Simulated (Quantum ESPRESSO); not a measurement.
# C (Diamond): phonons by level of theory, part 2 of 4

How much do the vibrations of C (Diamond) move from one level of theory to another?

Quantum ESPRESSO 7.5; DFT LDA, scalar-relativistic, plane waves, PseudoDojo norm-conserving pseudopotentials.

So far. Step 2 (A first look): A gap of 4.1 eV opens on this mesh, so the crystal is taken as an insulator; the start stands at -11 GPa. Step 4 (Ground state): The cell stands at -0.24 GPa, close enough for stiff modes, while soft ones can move.

**5. Linear response at Γ**

At q = 0 one unit cell holds all displacements; symmetry groups them into irreducible representations that are solved one by one. The response to a field gives ε∞ and the Born charges, which polar modes need.

Input file ph.in:

```
phonons
&inputph
   prefix = 'x'
   outdir = './tmp'
   fildyn = 'g.dyn'
   tr2_ph = 1.0d-18
   epsil = .true.
/
0.000000000000 0.000000000000 0.000000000000
```

Launch:

```bash
$ OMP_NUM_THREADS=1 mpirun -n 4 ph.x -nk 4 -in ph.in > ph.out
```

Output:

```text
[banners, grids, parts of the stress and lines that vanish by symmetry left out]
[banner, memory and clock lines left out]
Program PHONON v.7.5

     ./tmp/x.save/

     IMPORTANT: XC functional enforced from input :
     Exchange-correlation= PW
                           (   1   4   0   0   0   0   0)
     Any further DFT definition will be discarded
     Please, verify this is what you really want

     G-vector sticks info

     Reading collected, re-writing distributed wavefunctions in ./tmp/

     Number and degeneracy of irreps per q-point
       N         xq(1)         xq(2)         xq(3)   N irreps
       1   0.000000000   0.000000000   0.000000000       2
        3   3

     Calculation of q =    0.0000000   0.0000000   0.0000000

     phonons

     bravais-lattice index     =            0
     lattice parameter (alat)  =       4.7270  a.u.
     unit-cell volume          =      74.6844 (a.u.)^3
     number of atoms/cell      =            2
     number of atomic types    =            1
     kinetic-energy cut-off    =      82.0000  Ry
     charge density cut-off    =     328.0000  Ry
     convergence threshold     =      1.0E-18
     beta                      =       0.7000
     number of iterations used =            4
     Exchange-correlation= PW
                           (   1   4   0   0   0   0   0)

     celldm(1)=    4.72696  celldm(2)=    0.00000  celldm(3)=    0.00000
     celldm(4)=    0.00000  celldm(5)=    0.00000  celldm(6)=    0.00000

     crystal axes: (cart. coord. in units of alat)
               a(1) = (  0.0000  0.7071  0.7071 )
               a(2) = (  0.7071  0.0000  0.7071 )
               a(3) = (  0.7071  0.7071  0.0000 )

     reciprocal axes: (cart. coord. in units 2 pi/alat)
               b(1) = ( -0.7071  0.7071  0.7071 )
               b(2) = (  0.7071 -0.7071  0.7071 )
               b(3) = (  0.7071  0.7071 -0.7071 )

     Atoms inside the unit cell:

     Cartesian axes

     site n.  atom      mass           positions (alat units)
        1  C      12.0110   tau(    1) = (    0.00000    0.00000    0.00000  )
        2  C      12.0110   tau(    2) = (    0.35355    0.35355    0.35355  )

     Computing dynamical matrix for
                    q = (   0.0000000   0.0000000   0.0000000 )

     49 Sym.Ops. (with q -> -q+G )

     G cutoff =  185.6425  (   7583 G-vectors)     FFT grid: ( 32, 32, 32)
     number of k points=    47
                       cart. coord. in units 2pi/alat
        k(    1) = (   0.0000000   0.0000000   0.0000000), wk =   0.0020000
        k(    2) = (   0.0707107   0.0707107  -0.0707107), wk =   0.0160000
        k(    3) = (   0.1414214   0.1414214  -0.1414214), wk =   0.0160000
        [... further k-points left out ...]

     PseudoPot. # 1 for C  read from file:
     ./pseudo/C.upf
     Pseudo is Norm-conserving + core correction, Zval =  4.0
     Using radial grid of 1234 points,  4 beta functions with:
                l(1) =   0
                l(2) =   0
                l(3) =   1
                l(4) =   1

     Mode symmetry, O_h (m-3m)  point group:

     Electric field:
     Dielectric constant
     Born effective charges as d Force / d E

     Atomic displacements:
     There are    2 irreducible representations

     Representation     1      3 modes -  To be done

     Representation     2      3 modes -  To be done

     Alpha used in Ewald sum =   2.8000

     Electric Fields Calculation

      iter #   1   av.it.:   6.3
      thresh= 1.000E-02 alpha_mix =  0.700 |ddv_scf|^2 =  2.586E-08

      iter #   2   av.it.:  10.4
      thresh= 1.608E-05 alpha_mix =  0.700 |ddv_scf|^2 =  3.387E-10

      iter #   3   av.it.:  10.7
      thresh= 1.840E-06 alpha_mix =  0.700 |ddv_scf|^2 =  1.221E-11

      iter #   4   av.it.:  10.9
      thresh= 3.495E-07 alpha_mix =  0.700 |ddv_scf|^2 =  2.644E-14

      iter #   5   av.it.:  10.0
      thresh= 1.626E-08 alpha_mix =  0.700 |ddv_scf|^2 =  1.738E-18

      iter #   6   av.it.:  10.1
      thresh= 1.318E-10 alpha_mix =  0.700 |ddv_scf|^2 =  5.180E-20

     End of electric fields calculation

          Dielectric constant in cartesian axis

          (       5.714611898       0.000000000       0.000000000 )
          (       0.000000000       5.714611898       0.000000000 )
          (       0.000000000       0.000000000       5.714611898 )

          Effective charges (d Force / dE) in cartesian axis without acoustic sum rule applied (asr)

           atom    1  C     Mean Z*:       -0.00121
      Ex  (       -0.00121        0.00000        0.00000 )
      Ey  (        0.00000       -0.00121        0.00000 )
      Ez  (        0.00000       -0.00000       -0.00121 )
           atom    2  C     Mean Z*:       -0.00121
      Ex  (       -0.00121        0.00000        0.00000 )
      Ey  (        0.00000       -0.00121        0.00000 )
      Ez  (       -0.00000        0.00000       -0.00121 )

          Effective charges Sum: Mean:       -0.00242
             -0.00242        0.00000        0.00000
              0.00000       -0.00242        0.00000
              0.00000        0.00000       -0.00242

          Effective charges (d Force / dE) in cartesian axis with asr applied:
           atom    1  C     Mean Z*:        0.00000
      E*x (       -0.00000        0.00000        0.00000 )
      E*y (        0.00000        0.00000       -0.00000 )
      E*z (        0.00000       -0.00000        0.00000 )
           atom    2  C     Mean Z*:        0.00000
      E*x (        0.00000       -0.00000       -0.00000 )
      E*y (       -0.00000       -0.00000        0.00000 )
      E*z (       -0.00000        0.00000       -0.00000 )

     Representation #   1 modes #   1   2   3

     Self-consistent Calculation

      iter #   1   av.it.:   6.8
      thresh= 1.000E-02 alpha_mix =  0.700 |ddv_scf|^2 =  1.978E-07

      iter #   2   av.it.:  10.6
      thresh= 4.448E-05 alpha_mix =  0.700 |ddv_scf|^2 =  1.525E-09

      iter #   3   av.it.:  10.3
      thresh= 3.905E-06 alpha_mix =  0.700 |ddv_scf|^2 =  5.231E-11

      iter #   4   av.it.:  10.9
      thresh= 7.232E-07 alpha_mix =  0.700 |ddv_scf|^2 =  1.056E-13

      iter #   5   av.it.:  10.7
      thresh= 3.250E-08 alpha_mix =  0.700 |ddv_scf|^2 =  1.172E-16

      iter #   6   av.it.:  10.5
      thresh= 1.082E-09 alpha_mix =  0.700 |ddv_scf|^2 =  4.462E-18

      iter #   7   av.it.:  10.6
      thresh= 2.112E-10 alpha_mix =  0.700 |ddv_scf|^2 =  6.957E-21

     End of self-consistent calculation

     Convergence has been achieved

     Representation #   2 modes #   4   5   6

     Self-consistent Calculation

      iter #   1   av.it.:   7.1
      thresh= 1.000E-02 alpha_mix =  0.700 |ddv_scf|^2 =  1.276E-07

      iter #   2   av.it.:  11.0
      thresh= 3.571E-05 alpha_mix =  0.700 |ddv_scf|^2 =  1.115E-09

      iter #   3   av.it.:  11.1
      thresh= 3.339E-06 alpha_mix =  0.700 |ddv_scf|^2 =  6.014E-11

      iter #   4   av.it.:  11.3
      thresh= 7.755E-07 alpha_mix =  0.700 |ddv_scf|^2 =  1.249E-13

      iter #   5   av.it.:  11.1
      thresh= 3.534E-08 alpha_mix =  0.700 |ddv_scf|^2 =  2.804E-17

      iter #   6   av.it.:  10.2
      thresh= 5.295E-10 alpha_mix =  0.700 |ddv_scf|^2 =  1.998E-18

      iter #   7   av.it.:  10.9
      thresh= 1.413E-10 alpha_mix =  0.700 |ddv_scf|^2 =  2.521E-22

     End of self-consistent calculation

     Convergence has been achieved

     Number of q in the star =    1
     List of q in the star:
          1   0.000000000   0.000000000   0.000000000

          Dielectric constant in cartesian axis

          (       5.714611898       0.000000000       0.000000000 )
          (       0.000000000       5.714611898       0.000000000 )
          (       0.000000000       0.000000000       5.714611898 )

          Effective charges (d Force / dE) in cartesian axis without acoustic sum rule applied (asr)

           atom    1  C     Mean Z*:       -0.00121
      Ex  (       -0.00121        0.00000        0.00000 )
      Ey  (        0.00000       -0.00121        0.00000 )
      Ez  (        0.00000       -0.00000       -0.00121 )
           atom    2  C     Mean Z*:       -0.00121
      Ex  (       -0.00121        0.00000        0.00000 )
      Ey  (        0.00000       -0.00121        0.00000 )
      Ez  (       -0.00000        0.00000       -0.00121 )

          Effective charges Sum: Mean:       -0.00242
             -0.00242        0.00000        0.00000
              0.00000       -0.00242        0.00000
              0.00000        0.00000       -0.00242

          Effective charges (d Force / dE) in cartesian axis with asr applied:
           atom    1  C     Mean Z*:        0.00000
      E*x (       -0.00000        0.00000        0.00000 )
      E*y (        0.00000        0.00000       -0.00000 )
      E*z (        0.00000       -0.00000        0.00000 )
           atom    2  C     Mean Z*:        0.00000
      E*x (        0.00000       -0.00000       -0.00000 )
      E*y (       -0.00000       -0.00000        0.00000 )
      E*z (       -0.00000        0.00000       -0.00000 )

     Diagonalizing the dynamical matrix

     q = (    0.000000000   0.000000000   0.000000000 )

 **************************************************************************
     freq (    1) =      -0.031610 [THz] =      -1.054392 [cm-1]
     freq (    2) =      -0.031610 [THz] =      -1.054392 [cm-1]
     freq (    3) =      -0.031610 [THz] =      -1.054392 [cm-1]
     freq (    4) =      39.632174 [THz] =    1321.987042 [cm-1]
     freq (    5) =      39.632174 [THz] =    1321.987042 [cm-1]
     freq (    6) =      39.632174 [THz] =    1321.987042 [cm-1]
 **************************************************************************

     Mode symmetry, O_h (m-3m)  point group:

     freq (   1-   3) =         -1.1  [cm-1]   --> T_1u G_15  G_4- I
     freq (   4-   6) =       1322.0  [cm-1]   --> T_2g G_25' G_5+ R
```

It took 18 s on 4 MPI ranks of Intel Xeon at 2.70GHz, shared host; 72 s of CPU time.

This step gave:

```
miss of the charge sum rule                                       : 0.00242 e
largest acoustic frequency at the zone centre before the sum rule : -1.05 cm⁻¹
highest optical zone-centre mode (no LO-TO term)                  : 1322 cm⁻¹
lowest optical zone-centre mode                                   : 1322 cm⁻¹
mean high-frequency dielectric constant                           : 5.715
```

Born charge (rows field, columns displacement), before the sum rule (e), principal values of the symmetric part by kind of site:

| atom | atoms with these values | low | middle | high | mean |
| --- | --- | --- | --- | --- | --- |
| C1 | 2 | -0.0012 | -0.0012 | -0.0012 | -0.0012 |

In full for C1:

```
-0.0012  0.0000  0.0000
 0.0000 -0.0012  0.0000
 0.0000  0.0000 -0.0012
```

High-frequency dielectric tensor:

```
5.71 0.00 0.00
0.00 5.71 0.00
0.00 0.00 5.71
```

The acoustic modes at Γ come out as far as 1.1 cm⁻¹ from zero, where they should vanish, a small numerical error; the Born charges miss their sum rule by 0.0024 e, which is good.

**6. Modes with the sum rule**

A rigid shift of the crystal must cost nothing, but grids and finite bases break this; the acoustic sum rule is imposed before the matrix is diagonalised again.

Input file dynmat.in:

```
&input
   fildyn = 'g.dyn'
   asr = 'simple'
   fileig = 'dynmat.eig'
   lperm = .true.
/
```

Launch:

```bash
$ dynmat.x -in dynmat.in > dynmat.out
```

Output:

```text
[banner, memory and clock lines left out]
Program DYNMAT v.7.5

     Reading Dynamical Matrix from file g.dyn
     ...Force constants read
     ...epsilon and Z* read
     A direction for q was not specified:TO-LO splitting will be absent

     Polarizability (A^3 units)
     multiply by 0.388872 for Clausius-Mossotti correction
         4.152117    0.000000    0.000000
         0.000000    4.152117    0.000000
         0.000000    0.000000    4.152117

     IR activities are in (D/A)^2/amu units

# mode   [cm-1]    [THz]      IR
    1      0.00    0.0000    0.0000
    2      0.00    0.0000    0.0000
    3      0.00    0.0000    0.0000
    4   1321.99   39.6322    0.0000
    5   1321.99   39.6322    0.0000
    6   1321.99   39.6322    0.0000

Electronic dielectric permittivity tensor (relative, adimensional)
         5.714612    0.000000    0.000000
         0.000000    5.714612    0.000000
         0.000000    0.000000    5.714612

 ... with zone-center polar mode contributions
         5.714612    0.000000    0.000000
         0.000000    5.714612    0.000000
         0.000000    0.000000    5.714612
```

Wall time 0.7 s (1 thread).

Unit eigenvectors of the mass-weighted matrix after the sum rule; no LO-TO term. Modes at Γ:

| mode | frequency (cm⁻¹) | symmetry |
| --- | --- | --- |
| 1 | 0.0 | acoustic |
| 2 | 0.0 | acoustic |
| 3 | 0.0 | acoustic |
| 4 | 1322.0 | T2g |
| 5 | 1322.0 | T2g |
| 6 | 1322.0 | T2g |

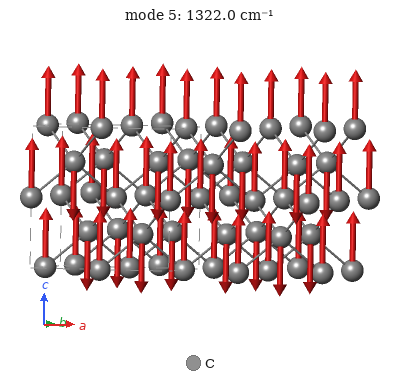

Displacement patterns of mode 5 at Γ; arrows are exaggerated. 2×2×1 conventional cells are drawn. Some periodic images of atoms are drawn too.

The rule moves no optical mode by more than 0.1 cm⁻¹.

**7. Relaxing the cell and atoms, PBE, PseudoDojo NC**

Each level has its own equilibrium cell, and frequencies belong to that cell.

The potential files change with the level, under the same file names as before.

This step: DFT PBE, scalar-relativistic, plane waves, PseudoDojo norm-conserving pseudopotentials (Quantum ESPRESSO 7.5).

Input file relax.in:

```
&control
   calculation = 'vc-relax'
   prefix = 'x'
   outdir = './tmp'
   pseudo_dir = './pseudo'
   tprnfor = .true.
   tstress = .true.
   forc_conv_thr = 2.0d-05
   etot_conv_thr = 1.0d-07
   nstep = 40
/
&system
   ibrav = 0
   nat = 2
   ntyp = 1
   ecutwfc = 98
   occupations = 'fixed'
   nbnd = 6
/
&electrons
   conv_thr = 1.0d-11
   mixing_beta = 0.7
   electron_maxstep = 100
/
&ions
/
&cell
   press_conv_thr = 0.2
/
ATOMIC_SPECIES
 C      12.0110  C.upf
CELL_PARAMETERS angstrom
     0.000000000    1.768755643    1.768755643
     1.768755643    0.000000000    1.768755643
     1.768755643    1.768755643    0.000000000
ATOMIC_POSITIONS crystal
 C      0.000000000   0.000000000   0.000000000
 C      0.250000000   0.250000000   0.250000000
K_POINTS automatic
 10 10 10 0 0 0
```

Launch:

```bash
$ OMP_NUM_THREADS=1 mpirun -n 4 pw.x -nk 4 -in relax.in > relax.out
```

Output:

```text
[banners, grids, parts of the stress and lines that vanish by symmetry left out]
[banner, memory and clock lines left out]
Program PWSCF v.7.5

[...]
kinetic-energy cutoff     =      98.0000  Ry
     charge density cutoff     =     392.0000  Ry
     scf convergence threshold =      1.0E-11
[...]
energy convergence thresh.=      1.0E-07
     force convergence thresh. =      2.0E-05
     press convergence thresh. =      2.0E-01
     Exchange-correlation= PBE
                           (   1   4   3   4   0   0   0)
[...]
48 Sym. Ops., with inversion, found (24 have fractional translation)
[...]
number of k points=    47
[...]
End of self-consistent calculation
[...]
highest occupied, lowest unoccupied level (ev):    13.8097   18.0940
!    total energy              =     -24.07484290 Ry
[...]
convergence has been achieved in   8 iterations
[...]
(   1   4   3   4   0   0   0)
[...]
48 Sym. Ops., with inversion, found (24 have fractional translation)
[...]
number of k points=    47
[...]
c_bands:  1 eigenvalues not converged
     c_bands:  1 eigenvalues not converged
     c_bands:  1 eigenvalues not converged
     c_bands:  2 eigenvalues not converged
     c_bands:  1 eigenvalues not converged
     c_bands:  2 eigenvalues not converged
[...]
End of self-consistent calculation
[...]
highest occupied, lowest unoccupied level (ev):    13.2741   17.4918
!    total energy              =     -24.07583730 Ry
[...]
convergence has been achieved in   9 iterations
[...]
atom    1 type  1   force =    -0.00000000    0.00000000    0.00000000
     atom    2 type  1   force =     0.00000000   -0.00000000   -0.00000000
     Total force =     0.000000     Total SCF correction =     0.000000
[...]
total   stress  (Ry/bohr**3)                   (kbar)     P=        0.12
[...]
XML data file, charge density, pseudopotentials, collected wavefunctions
```

Elapsed: 8.8 s, on 4 MPI ranks.

Step by step:

| step | energy less that of the first step (eV) | largest force (eV/Å) | pressure (GPa) | volume (Å³) |
| --- | --- | --- | --- | --- |
| 1 | 0.0000 | 0.0000 | 13.43 | 11.07 |
| 2 | 0.0085 | 0.0000 | -15.42 | 11.84 |
| 3 | -0.0135 | 0.0000 | -0.27 | 11.40 |
| 4 | -0.0135 | 0.0000 | -0.01 | 11.40 |
| 5 | -0.0135 | 0.0000 | 0.01 | 11.40 |
| 6 | -0.0135 | 0.0000 | 0.01 | 11.40 |

| conventional cell, symmetrised | before | after | change |
| --- | --- | --- | --- |
| a (Å) | 3.538 | 3.572 | +1.0 % |
| b (Å) | 3.538 | 3.572 | +1.0 % |
| c (Å) | 3.538 | 3.572 | +1.0 % |
| volume (Å³/atom) | 5.53 | 5.70 | +3.0 % |

Final coordinates:

```
C
1.0
     0.00000    1.78616    1.78616
     1.78616    0.00000    1.78616
     1.78616    1.78616    0.00000
C
2
Cartesian
  0.0000 0.0000 0.0000
  0.8931 0.8931 0.8931
```

This step gave:

| Item | Value |
| --- | --- |
| volume per atom | 5.699 Å³ |
| pressure | 0.01200 GPa |
| gap on the k-mesh | 4.218 eV |

The volume changes by +3.0 % from the cell with which this run began.

**8. Ground state, PBE, PseudoDojo NC**

Input file scf.in:

```
&control
   calculation = 'scf'
   prefix = 'x'
   outdir = './tmp'
   pseudo_dir = './pseudo'
   tprnfor = .true.
   tstress = .true.
/
&system
   ibrav = 0
   nat = 2
   ntyp = 1
   ecutwfc = 82.0
   occupations = 'fixed'
   nbnd = 6
/
&electrons
   conv_thr = 1.0d-12
   mixing_beta = 0.7
   electron_maxstep = 100
/
ATOMIC_SPECIES
 C      12.0110  C.upf
CELL_PARAMETERS angstrom
     0.000000000    1.786162925    1.786162925
     1.786162925    0.000000000    1.786162925
     1.786162925    1.786162925    0.000000000
ATOMIC_POSITIONS crystal
 C      0.000000000   0.000000000   0.000000000
 C      0.250000000   0.250000000   0.250000000
K_POINTS automatic
 10 10 10 0 0 0
```

Launch:

```bash
$ OMP_NUM_THREADS=1 mpirun -n 4 pw.x -nk 4 -in scf.in > scf.out
```

Output:

```text
[banners, grids, parts of the stress and lines that vanish by symmetry left out]
[banner, memory and clock lines left out]
Program PWSCF v.7.5

[...]
kinetic-energy cutoff     =      82.0000  Ry
     charge density cutoff     =     328.0000  Ry
     scf convergence threshold =      1.0E-12
[...]
Exchange-correlation= PBE
                           (   1   4   3   4   0   0   0)
[...]
48 Sym. Ops., with inversion, found (24 have fractional translation)
[...]
number of k points=    47
[...]
End of self-consistent calculation
[...]
highest occupied, lowest unoccupied level (ev):    13.2741   17.4918
!    total energy              =     -24.07576819 Ry
[...]
convergence has been achieved in   9 iterations
[...]
atom    1 type  1   force =     0.00000000    0.00000000   -0.00000000
     atom    2 type  1   force =    -0.00000000    0.00000000    0.00000000
     Total force =     0.000000     Total SCF correction =     0.000000
[...]
total   stress  (Ry/bohr**3)                   (kbar)     P=       -2.00
[...]
XML data file, charge density, pseudopotentials, collected wavefunctions
```

The job ended after 3.3 s (4 MPI ranks; 12 s of CPU time).

Read from the output:

```yaml
pressure: -0.2000 GPa
```

(Part 2 of 4 ends here.)

[Host names and launcher messages were left out of these logs when they were recorded.]

[Logs are printed without paths, hosts, clocks, repeated set-up lines and the standing remarks that a program may print on its own settings, such as how far it seeks lower states.]

[Hosts, paths, dates, database ids (printed as entryN), source tags and the programs' standing remarks are cut or masked in the printed files.]
